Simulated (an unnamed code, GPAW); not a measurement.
# Accuracy in the optics of MgH2O2

How far do the settings move the optical read-outs of MgH2O2? The cell is first relaxed with the unnamed code.

Method: DFT, LDA, plane-wave PAW (GPAW data sets), scalar-relativistic, RPA, optical limit, in GPAW 26.7.0.

**1. The starting structure**

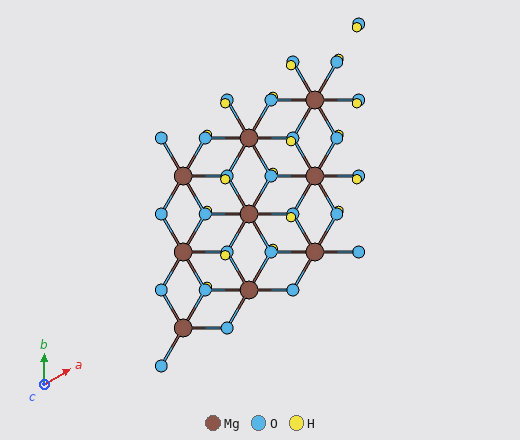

The starting structure, seen from above (magnesium brown, oxygen blue, hydrogen yellow). 3×3×1 cells are drawn. Some periodic images of atoms are drawn too.

The cell holds 5 atoms: 1 Mg, 2 O and 2 H. Cell: a = 3.148 Å, b = 3.148 Å, c = 31.754 Å, α = 90.0°, β = 90.0°, γ = 60.0°. It derives from MgH2O2. One layer cut from layered MgH2O2. Vacuum lies along c. The height across the vacuum is the one that the program set for its solve, not the one typed.

Coordinates:

```cif
data_structure
_symmetry_space_group_name_H-M 'P 1'
_symmetry_Int_Tables_number 1
_cell_length_a 3.1480
_cell_length_b 3.1480
_cell_length_c 31.7542
_cell_angle_alpha 90.000
_cell_angle_beta 90.000
_cell_angle_gamma 60.000
_cell_volume 272.52
loop_
_atom_site_label
_atom_site_type_symbol
_atom_site_fract_x
_atom_site_fract_y
_atom_site_fract_z
_atom_site_occupancy
Mg1 Mg 0.33333 0.33333 0.31456 1
O2 O 0.00003 0.00003 0.34747 1
O3 O 0.66663 0.66663 0.28164 1
H4 H 0.97173 0.97173 0.37718 1
H5 H 0.69493 0.69493 0.25194 1
```

**2. Relaxation**

Spectra hang on bond lengths, so the cell is first brought to its minimum.

This step: DFT, LDA, plane-wave PAW, default files, scalar-relativistic, relaxation (unnamed code).

input.yaml reads:

```yaml
crystal:
  lattice:
    - [3.1479999995, 3.0e-10, 0.0]
    - [1.574, 2.7262479706, 0.0]
    - [0.0, 0.0, 19.9770838]
  atoms:
    - { symbol: Mg, position: [0.3333333333, 0.3333333333, 0.5] }
    - { symbol: O, position: [3.33333e-05, 3.33333e-05, 0.55231831] }
    - { symbol: O, position: [0.6666333333, 0.6666333333, 0.44768169] }
    - { symbol: H, position: [0.9717333333, 0.9717333333, 0.59954115] }
    - { symbol: H, position: [0.6949333333, 0.6949333333, 0.40045885] }
  periodic: [true, true, false]
kpoints:
  mp_grid: { grid: [8, 8, 1] }
scf:
  occupations: { method: fermi_dirac, width: 0.05 }
hamiltonian:
  xc: lda
output:
  forces: true
  stress: true
relax:
  f_tol: 0.02
  max_steps: 50
  cell: {}
```

On the command line:

```
$ dft run input.yaml --threads 1 --pin off --max-ram 4096MiB --backend cpu --events-out ev --progress --plain --runs-dir out
```

Numbers of over 12 decimals in the logs are rounded to 6 here.

What it wrote:

```text
[...]
cell:  # Å, volume = 263.5965 Å³
    - [3.096081, 0.000101028, 0]
    - [1.548128, 2.681234, 0]
    - [0, 0, 31.754168]
  atoms:
    - { symbol: Mg, position: [0.3333333333, 0.333333, 0.314558] }
    - { symbol: O, position: [7.691121891635265e-6, 7.691121891633881e-6, 0.346652] }
    - { symbol: O, position: [0.666659, 0.666659, 0.282465] }
    - { symbol: H, position: [0.999961, 0.999961, 0.377037] }
    - { symbol: H, position: [0.666705, 0.666705, 0.252080] }
[key lines of the parts left out:]
SCF converged after 5 iterations
Free energy (F): -3046.988103 eV
Fermi energy:    -2.905136 eV
P = ½ c Tr σ = -0.0213 N/m
```

Run time: 20 s. Hardware: 1 thread of AMD EPYC 9R14 (Zen 4), shared host; peak memory 0.5 GiB.

With the open boundary the program solves in a cell lengthened to 31.8 Å along the normal; volumes below are of that cell.

The steps of the relaxation:

```tsv
step	energy less that of the first step (eV)	largest force component (eV/Å)	volume (Å³)
1	0.0000	0.9189	272.52
2	-0.0327	0.2925	270.00
3	-0.0526	0.2073	264.43
4	-0.0572	0.0815	263.82
5	-0.0576	0.0099	264.13
6	-0.0575	0.0018	264.28
7*	-0.0509	0.0014	264.28
8	-0.0517	0.0004	263.60
9*	-0.0510	0.0003	263.60
```

Relaxation steps marked * repeat the geometry before them on a plane-wave basis chosen anew for their cell, so energy and pressure can jump there.

Forces are held to the 4 operations that the run works with; a distortion that breaks them can't arise in this run.

```tsv
cell as run	before	after	change
a (Å)	3.148	3.096	-1.6 %
b (Å)	3.148	3.096	-1.6 %
```

The atoms that moved most (Å, along periodic axes as changes of fractional coordinates times the final cell, across vacuum about the mean position):

```tsv
atom	dx	dy	dz	length
H5	-0.131	-0.076	0.005	0.151
H4	0.131	0.076	-0.005	0.151
O3	0.000	0.000	0.026	0.026
O2	0.000	0.000	-0.026	0.026
```

Final coordinates:

```
Mg O H
1.0
     3.09608    0.00010    0.00000
     1.54813    2.68123    0.00000
     0.00000    0.00000   31.75417
Mg O H
1 2 2
Direct
  0.33333 0.33333 0.31456
  0.00001 0.00001 0.34665
  0.66666 0.66666 0.28247
  0.99996 0.99996 0.37704
  0.66671 0.66671 0.25208
```

The relaxation ends with a largest force component of 3.2e-4 eV/Å.

**3. Ground state**

First the ground state: is it a metal or has it a gap?

This step: DFT, LDA, plane-wave PAW (GPAW data sets), scalar-relativistic, ground state (GPAW 26.7.0).

The cell differs from the one that the last finished run ended in (c 31.754 → 19.977 Å).

gs.py reads:

```python
from ase import Atoms
from ase.dft.bandgap import bandgap
from gpaw import GPAW, PW, FermiDirac

atoms = Atoms(['Mg', 'O', 'O', 'H', 'H'],
              cell=[[3.096022436482, 0.000000000008, 0.000000000000],
                    [1.548011218234, 2.681234080684, 0.000000000000],
                    [0.000000000000, 0.000000000000, 19.977083800000]],
              scaled_positions=[[0.333333333333, 0.333333333333, 0.500000000000],
                                [0.000000000000, 0.000000000000, 0.551013019800],
                                [0.666666666667, 0.666666666667, 0.448986980200],
                                [1.000000000000, 1.000000000000, 0.599312067900],
                                [0.666666666667, 0.666666666667, 0.400687932100]],
              pbc=[True, True, False])
atoms.calc = GPAW(mode=PW(400), xc='LDA', kpts={'size': (8, 8, 1), 'gamma': True},
                  occupations=FermiDirac(0.05), maxiter=150, txt='gs.txt')
print('energy (eV)', atoms.get_potential_energy())
print('Fermi level (eV)', atoms.calc.get_fermi_level())
print('valence electrons', atoms.calc.get_number_of_electrons())
print('gap (eV)', bandgap(atoms.calc, output=None)[0])
print('direct gap (eV)', bandgap(atoms.calc, direct=True, output=None)[0])
atoms.calc.write('gs.gpw')
```

On the command line:

```
$ OMP_NUM_THREADS=1 python gs.py
```

What it wrote:

```text
__  _  _
 | _ |_)|_||  |
 |__||  | ||/\| - 26.7.0

Versions:
  Python: 3.12.14
  ASE:    3.29.0
  Numpy:  2.5.5
  Scipy:  1.18.1
  Libxc:  7.0.0

Input parameters:
  mode=PW(ecut=400.0),
  kpts=MonkhorstPack(size=(8, 8, 1), gamma=True),
  maxiter=150,
  occupations=Occupations(name='fermi-dirac', width=0.05, fixmagmom=False),
  xc=XC(name='LDA')

Diagonalizing LCAO Hamiltonian
Converting LCAO to pw mode

[...]
|          5 |       -20.621 |     2.000 |
[...]
|         16 |         2.782 |     0.000 |
|         17 |         4.190 |     0.000 |

Gap: 3.145 eV
Transition (v -> c):
  (s=0, k=0, n=11, [0.00, 0.00, 0.00]) -> (s=0, k=0, n=12, [0.00, 0.00, 0.00])
No difference between direct/indirect transitions
vacuum-level: 1.390  # V

--- standard output ---
energy (eV) -25.465023
Fermi level (eV) -1.539345
valence electrons 24.0
gap (eV) 3.145076
direct gap (eV) 3.145076
[key lines of the parts left out:]
Converged in 13 steps
Free energy:     -25.465023
dipole moment: (-14.833314, -6.808583, 0.000005)  # |e|*Ang
```

This step gave:

* energy: -25.47 eV
* Fermi energy: -1.539 eV
* gap on the k-mesh: 3.145 eV
* direct gap on the mesh: 3.145 eV
* electrons: 24

There is a gap, 3.15 eV on this mesh (points off the mesh can give less), so no carriers' term is needed.

**4. Bands for the response**

At the fixed density, many empty bands are solved on the mesh of the response, since the spectrum sums over them.

This step: DFT, LDA, plane-wave PAW (GPAW data sets), scalar-relativistic, bands at fixed density (GPAW 26.7.0).

nscf.py reads:

```python
from ase.dft.bandgap import bandgap
from gpaw import GPAW, FermiDirac

calc = GPAW('gs.gpw').fixed_density(kpts={'size': (15, 15, 1), 'gamma': True}, nbands=58, convergence={'bands': 52},
                                    occupations=FermiDirac(0.001), txt='nscf.txt')
print('gap (eV)', bandgap(calc, output=None)[0])
print('direct gap (eV)', bandgap(calc, direct=True, output=None)[0])
print('top band over the Fermi level (eV)', min(calc.get_eigenvalues(kpt=k)[51] for k in range(len(calc.get_ibz_k_points()))) - calc.get_fermi_level())
calc.write('full.gpw', mode='all')
```

On the command line:

```
$ OMP_NUM_THREADS=1 python nscf.py
```

What it wrote:

```text
Diagonalizing LCAO Hamiltonian
Converting LCAO to pw mode
convergence criteria:
- Maximum integral of absolute [eigenst]ate change: 4e-08 eV^2 / valence electron
maximum number of iterations: 150

SCF iterations
|iter     |      energy | eigst |  dens |
|iter:   1||             | +3.50 |       |
|iter:   2||             | +2.20 |       |
|iter:   3||             | +1.17 |       |
[...]
|iter:  14||             | -6.83 |       |
|iter:  15||             | -7.20 |       |
|iter:  16||             | -7.76c|       |
SCF steps: 16
  __  _  _
 | _ |_)|_||  |
 |__||  | ||/\| - 26.7.0

Versions:
  Python: 3.12.14
  ASE:    3.29.0
  Numpy:  2.5.5
  Scipy:  1.18.1
  Libxc:  7.0.0

Input parameters:
  mode=PW(ecut=400.0),
  convergence={'bands': 52},
  gpts=array([15, 15, 96]),
  kpts=MonkhorstPack(size=(15, 15, 1), gamma=True),
  maxiter=150,
  nbands=58,
  occupations=Occupations(name='fermi-dirac', width=0.001, fixmagmom=False),
  parallel={},
  xc=XC(name='LDA')

--- standard output ---
gap (eV) 3.145076
direct gap (eV) 3.145076
top band over the Fermi level (eV) 21.996143
```

**5. Dielectric function, RPA**

Transitions between filled and empty bands, summed over the zone, give the optical response, so mesh, band count and broadening shape it.

The induced potential is part of this response.

This step: DFT, LDA, plane-wave PAW (GPAW data sets), scalar-relativistic, RPA, optical limit (GPAW 26.7.0).

df.py reads:

```python
from gpaw.response.df import DielectricFunction

df = DielectricFunction('full.gpw', frequencies={'type': 'nonlinear', 'domega0': 0.03, 'omega2': 8},
                        ecut=80,
                        eta=0.15,
                        nbands=52,
                        truncation='2D',
                        txt='df.txt')
for direction in ['x', 'y', 'z']:
    df.get_polarizability(xc='RPA', direction=direction, filename=f'df_{direction}.csv')
```

On the command line:

```
$ OMP_NUM_THREADS=1 python df.py
```

What it wrote:

```text
Using integrator: PointIntegrator
NonLinearFrequencyDescriptor(from 0.000 to 97.120 eV, 538 points)
Nonperiodic BCs:  [False False  True]
Using integrator: PointIntegrator
NonLinearFrequencyDescriptor(from 0.000 to 97.120 eV, 538 points)
Nonperiodic BCs:  [False False  True]

Calculating chi0 body with:
    Ground state adapter containing:
    Number of spins: 1
    Number of kpoints: 225
    Number of irreducible kpoints: 27
    Number of completely occupied states: 12
    Number of partially occupied states: 12

    Linear response parametrization:
    q_c: [0.0, 0.0, 0.0]
[...]
Calculating chi0 optical extensions with:
    Ground state adapter containing:
    Number of spins: 1
    Number of kpoints: 225
    Number of irreducible kpoints: 27
    Number of completely occupied states: 12
    Number of partially occupied states: 12

    Linear response parametrization:
    Number of frequency points: 538
    Planewave cutoff: 80.0
    Number of bands: 52
    Number of planewaves: 257
    Broadening (eta): 0.15
Integrating chi0 head and wings.

Symmetries of q_c:
    Direct symmetries (Uq -> q): 6
    Indirect symmetries (TUq -> q): 6
In total 12 allowed symmetries.

27 groups of equivalent kpoints. 88.0% reduction.

Integral kind: spectral function wings
```

Read-outs, printed or worked out from the files:

- static polarisability along x: 0.6048 Å

The absorbance of the free sheet, E ∥ x or y has structure finer than the step of the table below, so its rows give means over 1 eV, whole bins alone (the curve runs from 0 to 21.9 eV). Peaks (eV: height): 12.8: 9.59, 19.0: 6.84.

Sum at mesh points, not converged in k; values under the direct gap are tails of Lorentzian lines. Table of absorbance of the free sheet, E ∥ x or y by photon energy; means over each step:

```tsv
photon energy (eV)	absorbance of the free sheet, E ∥ x or y (%)
1	0.00273
2	0.0171
3	0.322
4	0.708
5	0.712
6	0.957
7	1.08
8	1.74
9	2.18
10	3.32
11	4.38
12	6.67
13	8.43
14	6.22
15	6.01
16	5.30
17	4.64
18	5.28
19	6.34
20	5.45
21	4.77
```

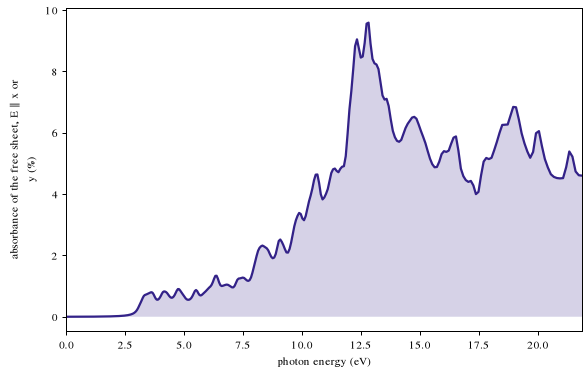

Absorbance of the free sheet, E ∥ x or y against photon energy.

**6. Broadening, 0.02 eV**

Only the lines' width or shape changes, not the transitions.

df.py reads:

```python
from gpaw.response.df import DielectricFunction

df = DielectricFunction('full.gpw', frequencies={'type': 'nonlinear', 'domega0': 0.03, 'omega2': 8},
                        ecut=80,
                        eta=0.02,
                        nbands=52,
                        truncation='2D',
                        txt='df.txt')
for direction in ['x']:
    df.get_polarizability(xc='RPA', direction=direction, filename=f'df_{direction}.csv')
```

On the command line:

```
$ OMP_NUM_THREADS=1 python df.py
```

What it wrote:

```text
Using integrator: PointIntegrator
NonLinearFrequencyDescriptor(from 0.000 to 97.120 eV, 538 points)
Nonperiodic BCs:  [False False  True]
Using integrator: PointIntegrator
NonLinearFrequencyDescriptor(from 0.000 to 97.120 eV, 538 points)
Nonperiodic BCs:  [False False  True]

Calculating chi0 body with:
    Ground state adapter containing:
    Number of spins: 1
    Number of kpoints: 225
    Number of irreducible kpoints: 27
    Number of completely occupied states: 12
    Number of partially occupied states: 12

    Linear response parametrization:
    q_c: [0.0, 0.0, 0.0]
[...]
Calculating chi0 optical extensions with:
    Ground state adapter containing:
    Number of spins: 1
    Number of kpoints: 225
    Number of irreducible kpoints: 27
    Number of completely occupied states: 12
    Number of partially occupied states: 12

    Linear response parametrization:
    Number of frequency points: 538
    Planewave cutoff: 80.0
    Number of bands: 52
    Number of planewaves: 257
    Broadening (eta): 0.02
Integrating chi0 head and wings.

Symmetries of q_c:
    Direct symmetries (Uq -> q): 6
    Indirect symmetries (TUq -> q): 6
In total 12 allowed symmetries.

27 groups of equivalent kpoints. 88.0% reduction.

Integral kind: spectral function wings
```

This step gave:

| Property | Result |
| --- | --- |
| static polarisability along x | 0.6050 Å |

The absorbance of the free sheet has structure finer than the step of the table below, so its rows give means over 1 eV, whole bins alone (the curve runs from 0 to 21.9 eV). Peaks (eV: height): base run 12.8: 9.59, 19.0: 6.84; broadening, 0.02 eV 12.0: 9.20, 12.3: 12.1, 12.8: 13.7, 13.3: 9.55, 13.6: 8.66, 16.5: 7.73, 19.1: 7.94.

The runs together. Table of absorbance of the free sheet by photon energy; means over each step:

```tsv
photon energy (eV)	base run (%)	broadening, 0.02 eV (%)
1	0.00273	3.7e-4
2	0.0171	0.00231
3	0.322	0.341
4	0.708	0.734
5	0.712	0.702
6	0.957	1.02
7	1.08	0.991
8	1.74	1.77
9	2.18	2.05
10	3.32	3.33
11	4.38	4.49
12	6.67	6.82
13	8.43	8.74
14	6.22	6.14
15	6.01	6.16
16	5.30	5.27
17	4.64	4.41
18	5.28	5.34
19	6.34	6.61
20	5.45	5.44
21	4.77	4.75
```

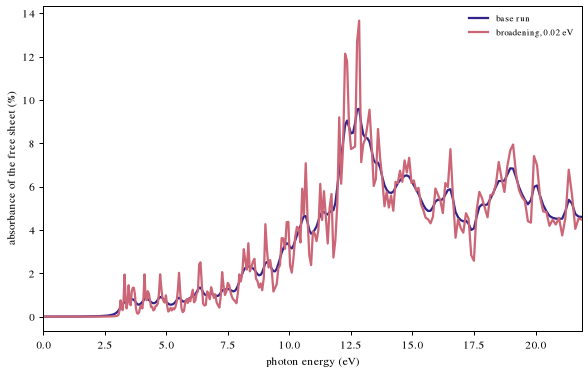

Absorbance of the free sheet against photon energy.

The static polarisability stays at 0.605 Å.

**7. Local-field cutoff, 130 eV**

The size of the dielectric matrix is changed.

df.py reads:

```python
from gpaw.response.df import DielectricFunction

df = DielectricFunction('full.gpw', frequencies={'type': 'nonlinear', 'domega0': 0.03, 'omega2': 8},
                        ecut=130,
                        eta=0.15,
                        nbands=52,
                        truncation='2D',
                        txt='df.txt')
for direction in ['z']:
    df.get_polarizability(xc='RPA', direction=direction, filename=f'df_{direction}.csv')
```

On the command line:

```
$ OMP_NUM_THREADS=1 python df.py
```

What it wrote:

```text
Using integrator: PointIntegrator
NonLinearFrequencyDescriptor(from 0.000 to 97.120 eV, 538 points)
Nonperiodic BCs:  [False False  True]
Using integrator: PointIntegrator
NonLinearFrequencyDescriptor(from 0.000 to 97.120 eV, 538 points)
Nonperiodic BCs:  [False False  True]

Calculating chi0 body with:
    Ground state adapter containing:
    Number of spins: 1
    Number of kpoints: 225
    Number of irreducible kpoints: 27
    Number of completely occupied states: 12
    Number of partially occupied states: 12

    Linear response parametrization:
    q_c: [0.0, 0.0, 0.0]
[...]
Calculating chi0 optical extensions with:
    Ground state adapter containing:
    Number of spins: 1
    Number of kpoints: 225
    Number of irreducible kpoints: 27
    Number of completely occupied states: 12
    Number of partially occupied states: 12

    Linear response parametrization:
    Number of frequency points: 538
    Planewave cutoff: 130.0
    Number of bands: 52
    Number of planewaves: 547
    Broadening (eta): 0.15
Integrating chi0 head and wings.

Symmetries of q_c:
    Direct symmetries (Uq -> q): 6
    Indirect symmetries (TUq -> q): 6
In total 12 allowed symmetries.

27 groups of equivalent kpoints. 88.0% reduction.

Integral kind: spectral function wings
```

The Im polarisability per area has structure finer than the step of the table below, so its rows give means over 2 eV, whole bins alone (the curve runs from 0 to 21.9 eV). Peaks (eV: height): base run 14.7: 0.194, 17.5: 0.186; local-field cutoff, 130 eV 14.7: 0.191, 17.5: 0.185.

The runs together. Im polarisability per area against photon energy; means over each step:

```tsv
photon energy (eV)	base run (Å)	local-field cutoff, 130 eV (Å)
2	8.1e-4	8.1e-4
4	0.00986	0.0100
6	0.0272	0.0277
8	0.0686	0.0685
10	0.0956	0.0945
12	0.125	0.123
14	0.172	0.170
16	0.157	0.157
18	0.152	0.152
20	0.241	0.241
```

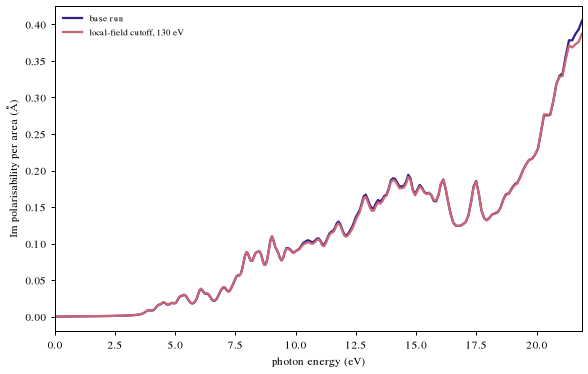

Im polarisability per area against photon energy.

**8. One more variant**

In this try the input is made faulty on purpose, to show what that does.

df.py reads:

```python
from gpaw.response.df import DielectricFunction

df = DielectricFunction('full.gpw', frequencies={'type': 'nonlinear', 'domega0': 0.03, 'omega2': 8},
                        ecut=80,
                        eta=0.15,
                        nbands=52,
                        txt='df.txt')
for direction in ['z']:
    df.get_dielectric_function(xc='RPA', direction=direction, filename=f'df_{direction}.csv')
```

On the command line:

```
$ OMP_NUM_THREADS=1 python df.py
```

What it wrote:

```text
Using integrator: PointIntegrator
NonLinearFrequencyDescriptor(from 0.000 to 97.120 eV, 538 points)
Nonperiodic BCs:  [False False  True]
Using integrator: PointIntegrator
NonLinearFrequencyDescriptor(from 0.000 to 97.120 eV, 538 points)
Nonperiodic BCs:  [False False  True]

Calculating chi0 body with:
    Ground state adapter containing:
    Number of spins: 1
    Number of kpoints: 225
    Number of irreducible kpoints: 27
    Number of completely occupied states: 12
    Number of partially occupied states: 12

    Linear response parametrization:
    q_c: [0.0, 0.0, 0.0]
    Number of frequency points: 538
    Planewave cutoff: 80.0
    Number of bands: 52
    Number of planewaves: 257
    Broadening (eta): 0.15

Integrating chi0 body.

Symmetries of q_c:
    Direct symmetries (Uq -> q): 6
    Indirect symmetries (TUq -> q): 6
In total 12 allowed symmetries.

27 groups of equivalent kpoints. 88.0% reduction.

Integral kind: spectral function

Calculating chi0 optical extensions with:
    Ground state adapter containing:
    Number of spins: 1
    Number of kpoints: 225
    Number of irreducible kpoints: 27
    Number of completely occupied states: 12
    Number of partially occupied states: 12

    Linear response parametrization:
    Number of frequency points: 538
    Planewave cutoff: 80.0
    Number of bands: 52
    Number of planewaves: 257
    Broadening (eta): 0.15
Integrating chi0 head and wings.

Symmetries of q_c:
    Direct symmetries (Uq -> q): 6
    Indirect symmetries (TUq -> q): 6
In total 12 allowed symmetries.

27 groups of equivalent kpoints. 88.0% reduction.

Integral kind: spectral function wings
```

The run finished. A setting was moved off its sound value on purpose, so it serves as a test and not as the result.

The fault put into the input: no Coulomb truncation for a sheet.

The cure is to go back to the base run's input.

(Part 1 of 2 ends here.)

[Machine, clock and banner lines and Python warnings are left out of the logs.]

[Logs are printed without paths, hosts, clocks, repeated set-up lines and the standing remarks that a program may print on its own settings, such as how far it seeks lower states.]

[Hosts, paths, dates, database ids (printed as entryN), source tags and the programs' standing remarks are cut or masked in the printed files.]
